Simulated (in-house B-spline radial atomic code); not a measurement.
# Am⁶³⁺: ionisation energy by several methods

Wanted: one ionisation energy, Am⁶³⁺ to configuration [Ar] 3d10 4s2 4p1, up the ladder of functionals.

The numbers are computed with in-house B-spline radial atomic code version 1 (scalar-relativistic (X2C), several functionals, spin-polarised; spherical all-electron atom at the radial basis limit), except any that are marked as measured or tabulated.

### 1 The atom as given

- element: americium (Z = 95)
- charge: +63
- electrons: 32
- configuration: [Ar] 3d10 4s2 4p2
- nucleus: Fermi, rms radius 5.905 fm

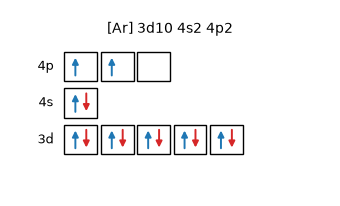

Outer shells as boxes.

Where spins are not typed, each open shell is filled with up spins first.

### 2 RPBE, a GGA

Settings, as recorded:

```ini
Z = 95
electrons = 32.0
configuration = [Ar] 3d10 4s2 4p2
hamiltonian = x2c
method = rpbe,pbe
spin_polarised = True
nucleus = fermi
rms_radius = 5.9048
mass_number = 243
atomic_mass = 243.061379889
speed_of_light = 137.035999084
```

### 3 exchange-only LDA

Settings: those of step 2 with these lines changed.

```diff
@@ -4,3 +4,3 @@
 hamiltonian = x2c
-method = rpbe,pbe
+method = lda,
 spin_polarised = True
```

### 4 revTPSS, a meta-GGA

Settings: those of step 3 with these lines changed.

```diff
@@ -4,3 +4,3 @@
 hamiltonian = x2c
-method = lda,
+method = revtpss,revtpss
 spin_polarised = True
```

### 5 Hartree-Fock

Settings: those of step 4 with these lines changed.

```diff
@@ -4,3 +4,3 @@
 hamiltonian = x2c
-method = revtpss,revtpss
+method = hf
 spin_polarised = True
```

### 6 AM05, a GGA

Settings: those of step 5 with these lines changed.

```diff
@@ -4,3 +4,3 @@
 hamiltonian = x2c
-method = hf
+method = am05
 spin_polarised = True
```

The tabulated ionisation energy is 4642 ± 19 eV (tabulated theoretical; NIST Atomic Spectra Database). What does each method give, and which comes nearest?

The runs gave:

| method | rung | total energy (hartree) | ΔSCF (eV) | −ε highest (eV) | ΔSCF less tabulated (eV) |
| --- | --- | --- | --- | --- | --- |
| exchange-only LDA | LDA | -26950.1391 | 4392.63 | 4353.48 (4p up) | -249.37 |
| RPBE | GGA | -26974.0581 | 4394.53 | 4355.91 (4p up) | -247.47 |
| AM05 | GGA | -26956.5919 | 4394.60 | 4355.72 (4p up) | -247.40 |
| revTPSS | meta-GGA | -26969.4627 | 4394.59 | 4356.34 (4p up) | -247.41 |
| Hartree-Fock | Hartree-Fock | -26967.5878 | 4392.44 | 4392.89 (4p up) | -249.56 |

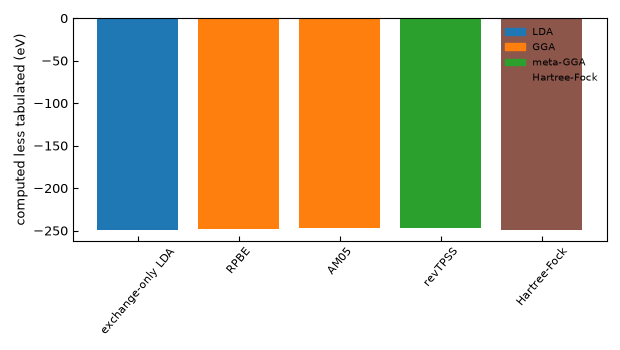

Error of each method against the tabulated value; one colour a rung.

What this shows: Tables give 4642 ± 19 eV (tabulated theoretical; NIST Atomic Spectra Database) for the ionisation energy. AM05 misses by -247.40 eV, the least, and Hartree-Fock by -249.56 eV (5.4 %), the most. Mean absolute error by rung (exchange-only levels left out): GGA 247.44 eV, meta-GGA 247.41 eV, Hartree-Fock 249.56 eV. All methods miss on the same side by much the same amount, which points to something that they share. Relativistic terms that these runs lack, spin-orbit coupling above all, can be far larger than the gaps between close methods, so the nearest may be so by luck. Spin-orbit coupling is left out. Open shells are averaged (over orientations, and over spins where the run is restricted), while tables refer to the lowest levels.

Members of this set that are not shown: 2 used exact exchange with fractional occupations of an open shell, which is unsound here.

Timing: 5 timed runs behind this needed 0.16 to 0.4 s of wall time each (median 0.18 s), on one thread (processor not recorded).
